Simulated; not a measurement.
# NaCl: single-point calculation (part 1 of 2)

The run: single-point calculation of NaCl (slab, 16 atoms in the cell). Method and program: DFT PBE+D3(BJ), scalar-relativistic, plane waves, PAW, no spin polarisation.

The structure derives from an entry of the Crystallography Open Database. It belongs to a series of runs on one base structure; here: the slab at its places in the relaxed adsorbed structure. Figures and captions count atoms from 1; the log counts them from 0 in places.

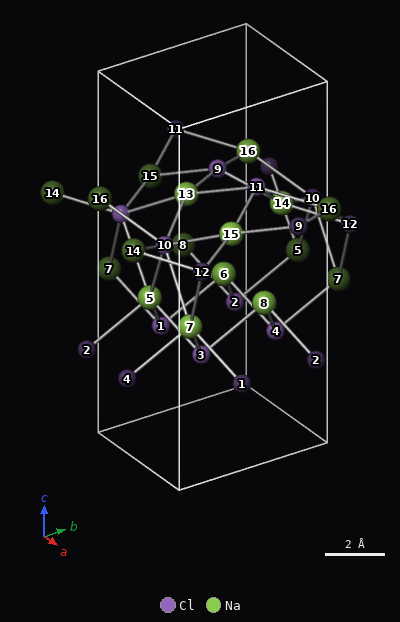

Fig. 1: The input geometry (ball-and-stick view of the cell of the calculation, with the vacuum cut short, seen slightly off an axis; neighbours outside the cell are drawn fainter; atoms are numbered from 1 in the order of the input).

### The input
```yaml
crystal:
  lattice:
    - [7.8849376907, 0.0, 0.0]
    - [-3.9424688454, 6.8285563474, 0.0]
    - [0.0, 0.0, 24.490818499]
  atoms:
    - { symbol: Cl, position: [0.1666666667, 0.3333333333, 0.3266530271] }
    - { symbol: Cl, position: [0.1666666667, 0.8333333333, 0.3266530271] }
    - { symbol: Cl, position: [0.6666666667, 0.3333333333, 0.3266530271] }
    - { symbol: Cl, position: [0.6666666667, 0.8333333333, 0.3266530271] }
    - { symbol: Na, position: [0.3333333333, 0.1666666667, 0.3923717848] }
    - { symbol: Na, position: [0.3333333333, 0.6666666667, 0.3923717848] }
    - { symbol: Na, position: [0.8333333333, 0.1666666667, 0.3923717848] }
    - { symbol: Na, position: [0.8333333333, 0.6666666667, 0.3923717848] }
    - { symbol: Cl, position: [0.3178389325, 0.6339084924, 0.5444779182] }
    - { symbol: Cl, position: [0.5739564012, 0.1351517782, 0.4896632152] }
    - { symbol: Cl, position: [-0.1876502363, 0.6271745736, 0.5596097468] }
    - { symbol: Cl, position: [0.0631308633, 0.1211507897, 0.4931297483] }
    - { symbol: Na, position: [0.4277603467, 0.3626341309, 0.535614413] }
    - { symbol: Na, position: [0.6849716763, 0.8658286061, 0.5096896152] }
    - { symbol: Na, position: [-0.0555343995, 0.3838348373, 0.5200285653] }
    - { symbol: Na, position: [0.2024312233, 0.9030819369, 0.5416958662] }
basis:
  ecutwfc: 420
kpoints:
  mp_grid: { grid: [2, 2, 1] }
hamiltonian:
  xc: pbe
  dispersion: d3bj
scf:
  occupations: { method: gaussian, width: 0.05 }
output:
  forces: true
  eigenvalues: true
  write_density: true
  volumetric_format: npy
efield:
  axis: 3
  dipole_correction: true
  ramp_width: 0.04
```

Launch command:
```bash
dft run input.yaml --threads 4 --pin off --max-ram 10240MiB --backend cpu --events-out ev --progress --plain --runs-dir out
```

### The program's output
```
Engine: dft, aarch64-unknown-linux-gnu
Pseudopotentials: kind: paw
Pseudopotential: Cl, paw, valence charge 7, recommended cutoff 420 eV (normal), Cl.paw
Pseudopotential: Na, paw, valence charge 9, recommended cutoff 420 eV (normal), Na.paw
Functional definition: PBE
  parameter kappa = 0.804
  parameter beta = 0.06672455060314922
  exchange = pbe_x(kappa = kappa, mu = beta*pi^2/3)
  correlation = pbe_c(beta = beta)
Crystal: 16 atoms, lattice volume = 1318.653 Å³
Basis set: ecut = 420 eV, 25707 PW (Γ), exchange–correlation on 108×108×360 points (8 copies of the dense FFT grid, shifted against one another)
Bands: 80, of which v1, the nominal top of the filled ones, is band 64 counted from 1 (63 counted from 0)
Symmetry: 1 space group operations
Space group: P1 (ITA 1), of the structure as read, at distance tolerance 1.1e-4 Å
k-points: 4
Non-local potential: Cl, projectors of the file, l = 0: 2, l = 1: 2, l = 2: 2
Non-local potential: Na, projectors of the file, l = 0: 3, l = 1: 2, l = 2: 1
PAW form: soft (Blöchl's): semilocal exchange-correlation on the pseudo side does not see the compensation charge
PAW one-centre angular grid: Cl, 110 points (default); XC on 64 Gauss nodes
PAW one-centre angular grid: Na, 110 points (default); XC on 64 Gauss nodes
Initial density: superposition of atomic densities (neutral atoms: chi_scale 0, normalization atom), corrected by the library's trained network
Initial wavefunctions: pseudopotential atomic-orbital guess
Functional: x = pbe(κ = 0.804, μ = 0.2195149727645171), c = pbe(β = 0.06672455060314922)
SCF iter   1: F=—  HF=-20550.799228 eV  |F-HF|=—  |Δ(HF+E_count)|=         —  Δρ=3.19e-3  dr2=1.46e0  ethr=1.77e-3  p=1.467 e·Å  D=2.01e-1 V/Å  ΔV_dip=-4.93 eV  dr2_dipole=4.13e-1  V_vac-E_F(+/−)=2.91/7.84 eV  ⟨swp⟩=8.8  Hψ=1536  notcnv=0  defer=22
efield: sawtooth ramp at fractional position 0.9231 (placed from the atoms, in the widest stretch of the axis that holds none; the zero of the levels goes with the place), width 0.0400; the density the first Hamiltonian is built on has a dipole p = 1.467 e·Å; the dipole correction subtracts the counter field D = 2.01e-1 V/Å, which shifts the + side's vacuum level by -4.93 eV against the − side's; the planar-averaged density in the ramp window peaks in size at 2.4e-6 e/Å³
preconditioner: auto → Resta (q_TF=auto, 1.850 Å⁻¹)  ε∞=1.9  [insulator: Δε(μ)=0.962 eV  Ē_g=7.989 eV  σ=0.050 eV  W_gap=1.00  n_scr=140 (ndim 8)  ℏωp=7.7 eV  f_vac=0.653  D(μ)=0.00/eV (n_scr^D=0)  ε∞_Penn≈1.9  vacuum switching on, ρ_ref=4.6e-3 e/Å³]
SCF iter   2: F=—  HF=-20550.827542 eV  |F-HF|=—  |Δ(HF+E_count)|=   2.83e-2  Δρ=8.24e-3  dr2=8.32e0  ethr=1.14e-3  p=2.141 e·Å  D=2.94e-1 V/Å  ΔV_dip=-7.20 eV  dr2_dipole=3.08e0  V_vac-E_F(+/−)=1.16/8.36 eV  ⟨swp⟩=3.0  Hψ=444  notcnv=0  defer=46  recentre
preconditioner: auto → LDOS  [metal: Δε(μ)=0.007 eV  Ē_g=7.044 eV  σ=0.050 eV  W_gap=0.08  n_scr=140 (ndim 8)  ℏωp=7.7 eV  f_vac=0.655  D(μ)=21.35/eV (n_scr^D=108)  β→1.0]
SCF iter   3: F=—  HF=-20550.577744 eV  |F-HF|=—  |Δ(HF+E_count)|=   2.50e-1  Δρ=2.24e-3  dr2=8.20e-1  ethr=1.14e-3  p=1.607 e·Å  D=2.21e-1 V/Å  ΔV_dip=-5.40 eV  dr2_dipole=2.50e-1  V_vac-E_F(+/−)=2.61/8.01 eV  ⟨swp⟩=2.5  Hψ=454  notcnv=0  defer=34
SCF iter   4: F=—  HF=-20550.431140 eV  |F-HF|=—  |Δ(HF+E_count)|=   1.47e-1  Δρ=1.71e-3  dr2=4.24e-1  ethr=6.41e-4  p=1.767 e·Å  D=2.42e-1 V/Å  ΔV_dip=-5.94 eV  dr2_dipole=1.24e-1  V_vac-E_F(+/−)=2.23/8.17 eV  ⟨swp⟩=2.0  Hψ=386  notcnv=0  defer=46
SCF iter   5: F=—  HF=-20550.549079 eV  |F-HF|=—  |Δ(HF+E_count)|=   1.18e-1  Δρ=2.43e-3  dr2=8.31e-1  ethr=3.31e-4  p=2.024 e·Å  D=2.78e-1 V/Å  ΔV_dip=-6.80 eV  dr2_dipole=3.11e-1  V_vac-E_F(+/−)=1.41/8.21 eV  ⟨swp⟩=3.2  Hψ=341  notcnv=0  defer=46
SCF iter   6: F=—  HF=-20550.519208 eV  |F-HF|=—  |Δ(HF+E_count)|=   2.99e-2  Δρ=2.12e-3  dr2=6.97e-1  ethr=3.31e-4  p=1.988 e·Å  D=2.73e-1 V/Å  ΔV_dip=-6.68 eV  dr2_dipole=2.61e-1  V_vac-E_F(+/−)=1.53/8.21 eV  ⟨swp⟩=1.8  Hψ=373  notcnv=0  defer=46
SCF iter   7: F=—  HF=-20550.460783 eV  |F-HF|=—  |Δ(HF+E_count)|=   5.84e-2  Δρ=1.76e-3  dr2=4.87e-1  ethr=3.31e-4  p=1.906 e·Å  D=2.62e-1 V/Å  ΔV_dip=-6.41 eV  dr2_dipole=1.78e-1  V_vac-E_F(+/−)=1.82/8.23 eV  ⟨swp⟩=2.0  Hψ=294  notcnv=0  defer=46
SCF iter   8: F=—  HF=-20550.398056 eV  |F-HF|=—  |Δ(HF+E_count)|=   6.27e-2  Δρ=8.16e-4  dr2=1.08e-1  ethr=3.31e-4  p=1.806 e·Å  D=2.48e-1 V/Å  ΔV_dip=-6.07 eV  dr2_dipole=3.86e-2  V_vac-E_F(+/−)=2.17/8.24 eV  ⟨swp⟩=2.0  Hψ=294  notcnv=0  defer=46
SCF iter   9: F=—  HF=-20550.408203 eV  |F-HF|=—  |Δ(HF+E_count)|=   1.01e-2  Δρ=1.34e-3  dr2=2.57e-1  ethr=8.45e-5  p=1.748 e·Å  D=2.40e-1 V/Å  ΔV_dip=-5.87 eV  dr2_dipole=8.97e-2  V_vac-E_F(+/−)=2.33/8.20 eV  ⟨swp⟩=1.8  Hψ=371  notcnv=0  defer=46  recentre
SCF iter  10: F=—  HF=-20550.395933 eV  |F-HF|=—  |Δ(HF+E_count)|=   1.23e-2  Δρ=3.82e-4  dr2=2.32e-2  ethr=8.45e-5  p=1.793 e·Å  D=2.46e-1 V/Å  ΔV_dip=-6.03 eV  dr2_dipole=8.24e-3  V_vac-E_F(+/−)=2.21/8.24 eV  ⟨swp⟩=1.0  Hψ=274  notcnv=0  defer=46
SCF iter  11: F=—  HF=-20550.397923 eV  |F-HF|=—  |Δ(HF+E_count)|=   1.99e-3  Δρ=7.20e-4  dr2=7.83e-2  ethr=1.82e-5  p=1.798 e·Å  D=2.47e-1 V/Å  ΔV_dip=-6.04 eV  dr2_dipole=2.84e-2  V_vac-E_F(+/−)=2.20/8.24 eV  ⟨swp⟩=1.2  Hψ=290  notcnv=0  defer=46  recentre
SCF iter  12: F=—  HF=-20550.395894 eV  |F-HF|=—  |Δ(HF+E_count)|=   2.03e-3  Δρ=3.56e-4  dr2=1.82e-2  ethr=1.82e-5  p=1.773 e·Å  D=2.43e-1 V/Å  ΔV_dip=-5.96 eV  dr2_dipole=6.38e-3  V_vac-E_F(+/−)=2.27/8.23 eV  ⟨swp⟩=1.2  Hψ=275  notcnv=0  defer=46
SCF iter  13: F=—  HF=-20550.395374 eV  |F-HF|=—  |Δ(HF+E_count)|=   5.20e-4  Δρ=1.32e-4  dr2=2.49e-3  ethr=1.42e-5  p=1.778 e·Å  D=2.44e-1 V/Å  ΔV_dip=-5.98 eV  dr2_dipole=8.74e-4  V_vac-E_F(+/−)=2.25/8.23 eV  ⟨swp⟩=1.0  Hψ=274  notcnv=0  defer=46
SCF iter  14: F=—  HF=-20550.395286 eV  |F-HF|=—  |Δ(HF+E_count)|=   8.85e-5  Δρ=8.81e-6  dr2=6.57e-6  ethr=1.94e-6  p=1.781 e·Å  D=2.44e-1 V/Å  ΔV_dip=-5.98 eV  dr2_dipole=1.66e-6  V_vac-E_F(+/−)=2.25/8.23 eV  ⟨swp⟩=1.2  Hψ=275  notcnv=0  defer=46
SCF iter  15: F=—  HF=-20550.395539 eV  |F-HF|=—  |Δ(HF+E_count)|=   2.53e-4  Δρ=1.37e-5  dr2=2.73e-5  ethr=5.13e-9  p=1.781 e·Å  D=2.44e-1 V/Å  ΔV_dip=-5.99 eV  dr2_dipole=9.75e-6  V_vac-E_F(+/−)=2.24/8.23 eV  ⟨swp⟩=2.0  Hψ=498  notcnv=0  defer=46
SCF iter  16: F=—  HF=-20550.395538 eV  |F-HF|=—  |Δ(HF+E_count)|=   8.34e-7  Δρ=4.20e-6  dr2=9.45e-7  ethr=5.13e-9  p=1.781 e·Å  D=2.44e-1 V/Å  ΔV_dip=-5.98 eV  dr2_dipole=2.02e-7  V_vac-E_F(+/−)=2.25/8.23 eV  ⟨swp⟩=1.2  Hψ=275  notcnv=0  defer=46
SCF iter  17: F=—  HF=-20550.395538 eV  |F-HF|=—  |Δ(HF+E_count)|=   3.36e-8  Δρ=2.32e-6  dr2=4.18e-7  ethr=7.38e-10  p=1.781 e·Å  D=2.44e-1 V/Å  ΔV_dip=-5.98 eV  dr2_dipole=9.90e-8  V_vac-E_F(+/−)=2.25/8.23 eV  ⟨swp⟩=1.2  Hψ=275  notcnv=0  defer=46
SCF iter  18: F=-20550.395538 eV  HF=-20550.395538 eV  |F-HF|=8.62e-9  |Δ(HF+E_count)|=   1.47e-8  Δρ=7.59e-7  dr2=2.24e-8  ethr=7.81e-11  p=1.781 e·Å  D=2.44e-1 V/Å  ΔV_dip=-5.98 eV  dr2_dipole=6.04e-12  V_vac-E_F(+/−)=2.25/8.23 eV  ⟨swp⟩=18.2  Hψ=1917  notcnv=0
SCF 1 converged in 18 iterations: F = -20550.395538 eV  dr2 = 2.24e-8
  greatest PAW one-centre occupation: 0.999 electrons in one spin orbital (limit 2), on the Na atom at site 13 (counted from 0), in its partial waves of l = 0
```

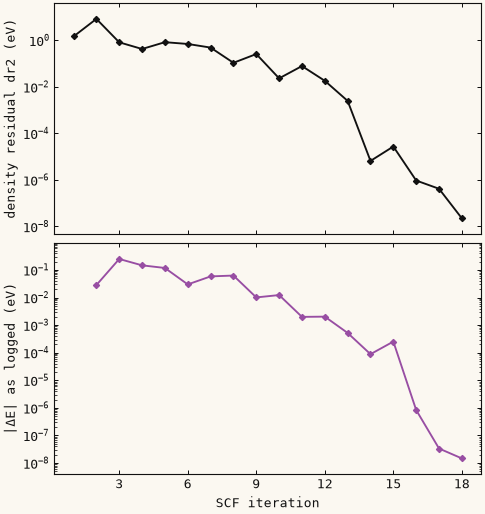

Fig. 2: Convergence of the self-consistent field: density residual dr2 and size of the energy change against the SCF iteration. The residual falls unevenly and jumps up by a factor of two or more 4 times on the way down.

```
SCF converged after 18 iterations
Free energy (F): -20550.395538 eV
Harris-Foulkes:  -20550.395538 eV  (|F-HF|=8.62e-9)
Internal energy: -20550.376959 eV  (E = F + TS)
E sigma→0 (E₀):  -20550.386249 eV
Entropy (-TS):   -0.018579 eV (-1.161 meV/atom)
Fermi energy:    -2.581188 eV
Dipole field:    D = 0.244359 V/Å  (p = 1.780729 e·Å, saw-weighted, corrected)
Work function:   Φ+ = 2.2456 eV   Φ− = 8.2302 eV
Levels:          The Fermi level and band energies are counted from a zero that moves with the ramp; work functions are not
--- Per-component energies (eV) ---
  E_band       = -2733.970569
  E_kinetic    = 2252.556575
  E_local      = -68158.965737  (includes V_loc(G=0)·N_el)
  E_nonlocal   = 1148.476414
  E_hartree    = 31847.528790
  E_xc         = -1169.750114
  E_vxc        = -1377.649897  (∫ρ·V_xc dr)
  E_paw        = -7379.080606  (= ΣΔE_a)
  E_vpaw       = -293.146178  (= ΣTr[D̂ρ^β])
  E_aug_tail   = 0.000501  (compensation charges beyond the density's cutoff)
  E_efield     = 0.217569  (sawtooth field / dipole correction)
  E_vefield    = -0.296607  (∫n·V_field dr)
  E_ewald      = 20910.697495
  E_disp       = -2.057845  (pairwise vdW)
  E_smearing   = -0.018579  (= −TS)
  E_closure    = -0.000000  (closes the sum)
  Σ components = -20550.395538   (vs F -20550.395538, Δ=0.00e0)
```

The PBE+D3(BJ) single point behind this (16 atoms in its input) took 10 s on 4 threads of Arm Neoverse V1, with a peak memory of 2.3 GiB. The host was shared with other jobs. The program was a development build.
